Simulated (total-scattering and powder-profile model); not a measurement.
# From distances to a structure

The pair distribution function below belongs to a cubic compound of boron and phosphorus in the ratio 1 : 1. It was computed for X-rays, with data up to Q = 20 Å⁻¹. What is the structure, and how long is the edge of its cell?

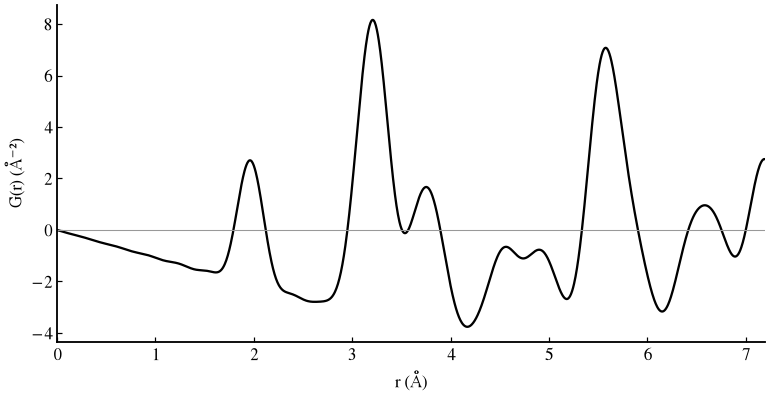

**Solution.** The first three peaks stand at 1.96 Å, 3.21 Å and 3.75 Å, in the ratio 1 : 1.64 : 1.91. For a compound AB the common cubic types give 1 : √2 : √3 (rock salt), 1 : 1.63 : 1.91 (zinc blende) and 1 : 1.15 : 1.63 (caesium chloride), so this is zinc blende. The edge is a = 4r₁/√3 = 4.53 Å; the structure of BP used for the curve has 4.538 Å.
